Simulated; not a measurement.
**Molecular dynamics of GeSe2 (charge +1)**

System: GeSe2, charge +1, multiplicity 2.
Method: UKS r2SCAN-rvv10/6-31G*.

The geometry comes from this level: PBE0-D4/def2-TZVP. Figures and captions count atoms from 1; the log counts them from 0 in places.

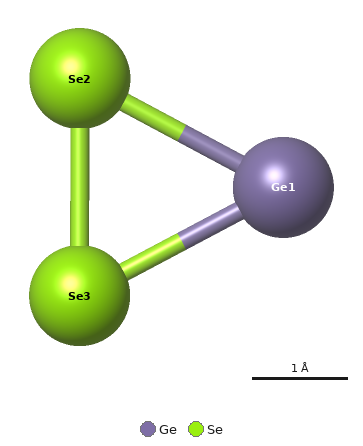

*The input geometry (ball-and-stick view, seen on its broad side; atoms are numbered from 1 in the order of the input). Sticks mark near contacts.*

Bond lengths as drawn: Ge–Se 2.43 Å and Se–Se 2.28 Å.

**Summary**

```json
{"quantity": "outcome", "value": "finished"}
{"quantity": "mean temperature over the second half", "value": "305 K"}
{"quantity": "trajectory", "value": "15 steps, 7.5 fs"}
{"quantity": "ensemble", "value": "nvt_langevin"}
{"quantity": "temperature in the input", "value": "500 K"}
{"quantity": "time step", "value": "0.5 fs"}
{"quantity": "potential energy (last step)", "value": "−187182.0101 eV"}
{"quantity": "⟨S²⟩ (last step)", "value": "0.761"}
{"quantity": "SCF solution under orbital rotations (last step)", "value": "stable"}
{"quantity": "largest force (length of the vector) (last step)", "value": "1.114 eV/Å"}
{"quantity": "hardware", "value": "4 threads of Arm Neoverse V1, 95 GiB of memory available, shared host"}
{"quantity": "wall time", "value": "84 s (CPU time 5.4 min)"}
{"quantity": "peak memory", "value": "0.34 GiB"}
```

**Notes**

So short a trajectory is not equilibrated. The logged temperature at the start can lie below the typed one, since it is counted over all degrees of freedom. The temperature stays far from the 500 K of the thermostat over the second half: the run isn't equilibrated.

**Input file**
```yaml
crystal:
  periodic: [false, false, false]
  atoms:
    - {symbol: Ge, position_ang: [-0.724066, 1.149451, -0.445733]}
    - {symbol: Se, position_ang: [1.322087, -0.141142, -0.219312]}
    - {symbol: Se, position_ang: [-0.598021, -1.008309, 0.665035]}
basis:
  gaussian: {orbitals: "6-31G*"}
total_charge: 1
magnetization: {spin_polarized: true, initial_magnetization: 1}
hamiltonian: {xc: {name: r2SCAN}, dispersion: rvv10}
md: {timestep: 0.5 fs, n_steps: 15, ensemble: nvt_langevin, temperature: 500, initial_velocities: maxwell_boltzmann, friction: 0.01, seed: 516}
scf: {omitted_lower_state_checks: [starts]}
```

Command:
```bash
dft run in.yaml --threads 4 --pin off --events-out ev --progress --plain --max-ram 3916MiB
```

**What the program printed**
```
Functional definition: r2SCAN+rVV10
  name "r2SCAN+rVV10"
  cite "Furness, Kaplan, Ning, Perdew & Sun, J. Phys. Chem. Lett. 11, 8208 (2020) doi:10.1021/acs.jpclett.0c02405"
  cite "Furness, Kaplan, Ning, Perdew & Sun, J. Phys. Chem. Lett. 11, 9248 (2020) doi:10.1021/acs.jpclett.0c03077"
  cite "Vydrov & Van Voorhis, J. Chem. Phys. 133, 244103 (2010) doi:10.1063/1.3521275"
  cite "Sabatini, Gorni & de Gironcoli, Phys. Rev. B 87, 041108(R) (2013) doi:10.1103/PhysRevB.87.041108"
  cite "Ning et al., Phys. Rev. B 106, 075422 (2022) doi:10.1103/PhysRevB.106.075422"
  parent "r2scan"
  parameter k0 = 0.174
  parameter k1 = 0.065
  parameter a1 = 4.9479
  exchange = r2scan_x(k0 = k0, k1 = k1, a1 = a1)
  correlation = r2scan_c + rvv10(11.95, 0.0093)
these checks for a lower state are left out or cut short: starts
1091 factors; their error is unknown
mean field evaluation 1: about -187179.8946 eV, gradient 1.8e1 eV
mean field evaluation 2: about -187172.1265 eV, gradient 3.9e1 eV
mean field evaluation 4: about -187182.0818 eV, gradient 2.4e0 eV
mean field evaluation 8: about -187182.0359 eV, gradient 1.4e-1 eV
mean field evaluation 16: about -187182.0360 eV, gradient 6.1e-5 eV
mean field -187182.03599713 eV, -6878.8129463538 hartree, gradient 1.5e-5 eV, S^2 0.761881; 0 other end points of the search recorded, 0 dependent functions left out
the calculation of the forces begins
reference -187182.03600946 eV, -6878.8129468066 hartree; 50, 49 occupied and 55, 56 virtual orbitals, 1091 factors
md step     0: t =     0.00 fs  T =   333.3 K  F+E_penalty+E_count = -187182.03599713 eV  E_kin = 0.129260 eV  (33 SCF iters)
these checks for a lower state are left out or cut short: starts, cluster_reference, orbital_swaps, neighbouring_geometries, increment
1091 factors; their error is unknown
mean field -187182.03499593 eV, -6878.8129095601 hartree, gradient 7.6e-5 eV, S^2 0.761838; 0 other end points of the search recorded, 0 dependent functions left out
[... from here on the field's lines of each further geometry are left out, up to the last ...]
md step     1: t =     0.50 fs  T =   331.9 K  F+E_penalty+E_count = -187182.03499593 eV  E_kin = 0.128716 eV  (36 SCF iters)
md step     2: t =     1.00 fs  T =   306.5 K  F+E_penalty+E_count = -187182.03382806 eV  E_kin = 0.118869 eV  (37 SCF iters)
md step     3: t =     1.50 fs  T =   340.2 K  F+E_penalty+E_count = -187182.03246432 eV  E_kin = 0.131923 eV  (36 SCF iters)
md step     4: t =     2.00 fs  T =   349.5 K  F+E_penalty+E_count = -187182.03094054 eV  E_kin = 0.135516 eV  (37 SCF iters)
md step     5: t =     2.50 fs  T =   375.9 K  F+E_penalty+E_count = -187182.02928524 eV  E_kin = 0.145780 eV  (37 SCF iters)
md step     6: t =     3.00 fs  T =   367.8 K  F+E_penalty+E_count = -187182.02748889 eV  E_kin = 0.142628 eV  (36 SCF iters)
md step     7: t =     3.50 fs  T =   388.0 K  F+E_penalty+E_count = -187182.02554977 eV  E_kin = 0.150467 eV  (37 SCF iters)
md step     8: t =     4.00 fs  T =   381.6 K  F+E_penalty+E_count = -187182.02355968 eV  E_kin = 0.147986 eV  (37 SCF iters)
md step     9: t =     4.50 fs  T =   324.5 K  F+E_penalty+E_count = -187182.02166149 eV  E_kin = 0.125825 eV  (37 SCF iters)
md step    10: t =     5.00 fs  T =   306.7 K  F+E_penalty+E_count = -187182.01974190 eV  E_kin = 0.118941 eV  (36 SCF iters)
md step    11: t =     5.50 fs  T =   288.3 K  F+E_penalty+E_count = -187182.01779309 eV  E_kin = 0.111811 eV  (37 SCF iters)
md step    12: t =     6.00 fs  T =   338.2 K  F+E_penalty+E_count = -187182.01573377 eV  E_kin = 0.131138 eV  (37 SCF iters)
md step    13: t =     6.50 fs  T =   301.6 K  F+E_penalty+E_count = -187182.01372364 eV  E_kin = 0.116943 eV  (37 SCF iters)
md step    14: t =     7.00 fs  T =   260.3 K  F+E_penalty+E_count = -187182.01191326 eV  E_kin = 0.100940 eV  (37 SCF iters)
the calculation of the forces begins
reference -187182.01010017 eV, -6878.8119946579 hartree; 50, 49 occupied and 55, 56 virtual orbitals, 1091 factors
these checks for a lower state are left out or cut short: starts
1091 factors; their error is unknown
mean field -187182.01008786 eV, -6878.8119942053 hartree, gradient 7.7e-5 eV, S^2 0.761264; 0 other end points of the search recorded, 0 dependent functions left out
the calculation of the forces begins
reference -187182.01010017 eV, -6878.8119946579 hartree; 50, 49 occupied and 55, 56 virtual orbitals, 1091 factors
md step    15: t =     7.50 fs  T =   241.9 K  F+E_penalty+E_count = -187182.01008786 eV  E_kin = 0.093791 eV  (36 SCF iters)
```

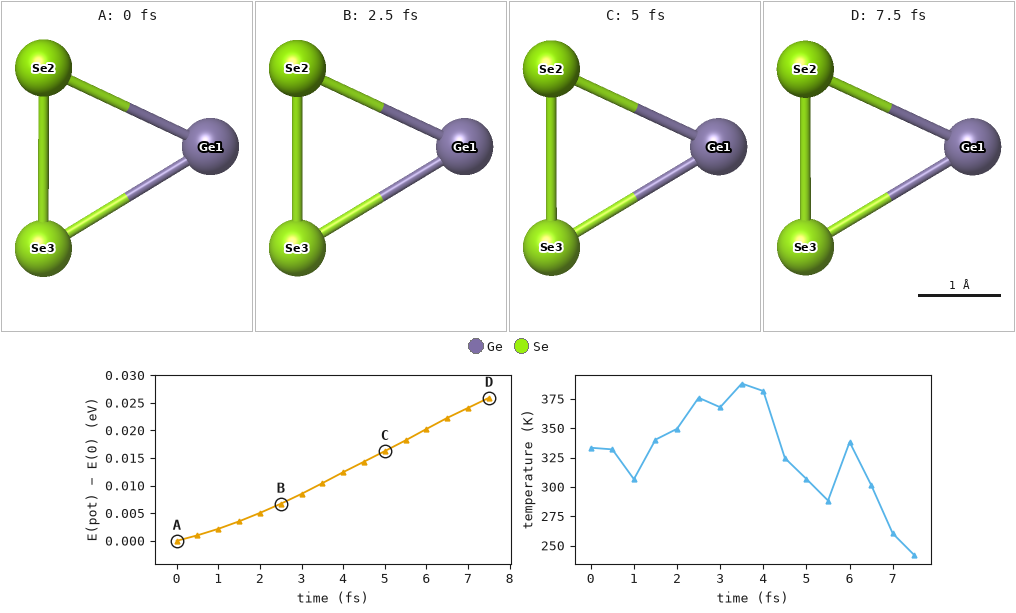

*Frames of the molecular dynamics (ball-and-stick, seen at a tilt) above the curves, on which the letters mark them.*

The trajectory kept here has 16 frames over 7.5 fs. The temperature starts at 333 K, ranges from 242 to 388 K and averages 305 K over the second half. The potential energy ends 0.026 eV above its first value. After an unweighted best fit of the last frame on the first, the root-mean-square displacement is 0.02 Å.

```
Total energy: -187182.01010017 eV, -6878.8119946579 hartree
Atom 0 at    -0.712231     1.161001    -0.438619 Å, force    -0.115484     0.250463    -0.103046 eV/Å
Atom 1 at     1.308461    -0.169288    -0.222152 Å, force     0.954994     0.299488    -0.380188 eV/Å
Atom 2 at    -0.591582    -0.994112     0.653286 Å, force    -0.839510    -0.549950     0.483234 eV/Å
Dipole moment:    -0.195045     0.316618    -0.118731 e Å
Checks for a lower state left out: starts
```

**Trajectory as extended XYZ (Å, eV, eV/Å), 16 frames, from step=0 to step=15**
```
3
Properties=species:S:1:pos:R:3:forces:R:3 step=0 time_fs=0.0 energy=-187182.03600 temperature=333.3
Ge   -0.7241    1.1495   -0.4457   -0.1026   0.1604  -0.0619
Se    1.3221   -0.1411   -0.2193    0.3833   0.0684  -0.1213
Se   -0.5980   -1.0083    0.6650   -0.2807  -0.2288   0.1831
3
Properties=species:S:1:pos:R:3:forces:R:3 step=1 time_fs=0.5 energy=-187182.03500 temperature=331.9
Ge   -0.7238    1.1503   -0.4455   -0.0977   0.1597  -0.0624
Se    1.3212   -0.1432   -0.2190    0.4190   0.0893  -0.1406
Se   -0.5973   -1.0072    0.6646   -0.3213  -0.2490   0.2030
3
Properties=species:S:1:pos:R:3:forces:R:3 step=2 time_fs=1.0 energy=-187182.03383 temperature=306.5
Ge   -0.7235    1.1511   -0.4452   -0.0945   0.1609  -0.0637
Se    1.3203   -0.1453   -0.2188    0.4565   0.1093  -0.1598
Se   -0.5966   -1.0062    0.6641   -0.3620  -0.2702   0.2235
3
Properties=species:S:1:pos:R:3:forces:R:3 step=3 time_fs=1.5 energy=-187182.03246 temperature=340.2
Ge   -0.7231    1.1518   -0.4449   -0.0932   0.1646  -0.0659
Se    1.3193   -0.1473   -0.2186    0.4968   0.1284  -0.1792
Se   -0.5960   -1.0052    0.6636   -0.4035  -0.2931   0.2451
3
Properties=species:S:1:pos:R:3:forces:R:3 step=4 time_fs=2.0 energy=-187182.03094 temperature=349.5
Ge   -0.7226    1.1525   -0.4445   -0.0931   0.1692  -0.0682
Se    1.3182   -0.1494   -0.2184    0.5386   0.1469  -0.1987
Se   -0.5955   -1.0041    0.6629   -0.4456  -0.3161   0.2669
3
Properties=species:S:1:pos:R:3:forces:R:3 step=5 time_fs=2.5 energy=-187182.02928 temperature=375.9
Ge   -0.7219    1.1534   -0.4441   -0.0933   0.1741  -0.0705
Se    1.3170   -0.1515   -0.2184    0.5809   0.1651  -0.2183
Se   -0.5951   -1.0031    0.6624   -0.4876  -0.3391   0.2888
3
Properties=species:S:1:pos:R:3:forces:R:3 step=6 time_fs=3.0 energy=-187182.02749 temperature=367.8
Ge   -0.7211    1.1542   -0.4435   -0.0945   0.1805  -0.0735
Se    1.3159   -0.1535   -0.2184    0.6239   0.1824  -0.2376
Se   -0.5947   -1.0020    0.6617   -0.5294  -0.3629   0.3111
3
Properties=species:S:1:pos:R:3:forces:R:3 step=7 time_fs=3.5 energy=-187182.02555 temperature=388.0
Ge   -0.7204    1.1550   -0.4428   -0.0964   0.1888  -0.0772
Se    1.3147   -0.1555   -0.2185    0.6673   0.1991  -0.2568
Se   -0.5943   -1.0008    0.6611   -0.5709  -0.3879   0.3340
3
Properties=species:S:1:pos:R:3:forces:R:3 step=8 time_fs=4.0 energy=-187182.02356 temperature=381.6
Ge   -0.7197    1.1559   -0.4422   -0.0979   0.1964  -0.0806
Se    1.3135   -0.1575   -0.2188    0.7092   0.2154  -0.2755
Se   -0.5940   -0.9997    0.6602   -0.6112  -0.4118   0.3562
3
Properties=species:S:1:pos:R:3:forces:R:3 step=9 time_fs=4.5 energy=-187182.02166 temperature=324.5
Ge   -0.7188    1.1568   -0.4416   -0.0997   0.2034  -0.0837
Se    1.3125   -0.1594   -0.2193    0.7475   0.2298  -0.2924
Se   -0.5937   -0.9987    0.6593   -0.6478  -0.4332   0.3761
3
Properties=species:S:1:pos:R:3:forces:R:3 step=10 time_fs=5.0 energy=-187182.01974 temperature=306.7
Ge   -0.7178    1.1576   -0.4410   -0.1023   0.2118  -0.0872
Se    1.3116   -0.1611   -0.2197    0.7848   0.2428  -0.3084
Se   -0.5934   -0.9977    0.6585   -0.6825  -0.4545   0.3957
3
Properties=species:S:1:pos:R:3:forces:R:3 step=11 time_fs=5.5 energy=-187182.01779 temperature=288.3
Ge   -0.7168    1.1582   -0.4405   -0.1058   0.2218  -0.0914
Se    1.3109   -0.1627   -0.2203    0.8214   0.2545  -0.3236
Se   -0.5930   -0.9969    0.6574   -0.7155  -0.4763   0.4150
3
Properties=species:S:1:pos:R:3:forces:R:3 step=12 time_fs=6.0 energy=-187182.01573 temperature=338.2
Ge   -0.7157    1.1587   -0.4399   -0.1102   0.2329  -0.0959
Se    1.3101   -0.1644   -0.2208    0.8589   0.2657  -0.3387
Se   -0.5926   -0.9960    0.6564   -0.7488  -0.4986   0.4346
3
Properties=species:S:1:pos:R:3:forces:R:3 step=13 time_fs=6.5 energy=-187182.01372 temperature=301.6
Ge   -0.7144    1.1594   -0.4394   -0.1133   0.2417  -0.0995
Se    1.3095   -0.1661   -0.2214    0.8942   0.2770  -0.3534
Se   -0.5922   -0.9952    0.6553   -0.7809  -0.5187   0.4529
3
Properties=species:S:1:pos:R:3:forces:R:3 step=14 time_fs=7.0 energy=-187182.01191 temperature=260.3
Ge   -0.7133    1.1602   -0.4390   -0.1147   0.2468  -0.1016
Se    1.3090   -0.1677   -0.2218    0.9249   0.2880  -0.3668
Se   -0.5919   -0.9946    0.6543   -0.8102  -0.5348   0.4683
3
Properties=species:S:1:pos:R:3:forces:R:3 step=15 time_fs=7.5 energy=-187182.01009 temperature=241.9
Ge   -0.7122    1.1610   -0.4386   -0.1155   0.2505  -0.1030
Se    1.3085   -0.1693   -0.2222    0.9550   0.2995  -0.3802
Se   -0.5916   -0.9941    0.6533   -0.8395  -0.5500   0.4832
```

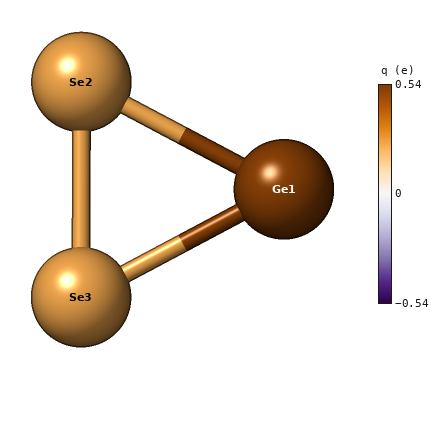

*Mulliken charges, as the colour of each atom (ball-and-stick view, seen on its broad side; atoms are numbered from 1 in the order of the input).*

By element: Ge +0.51 and Se +0.24 e.
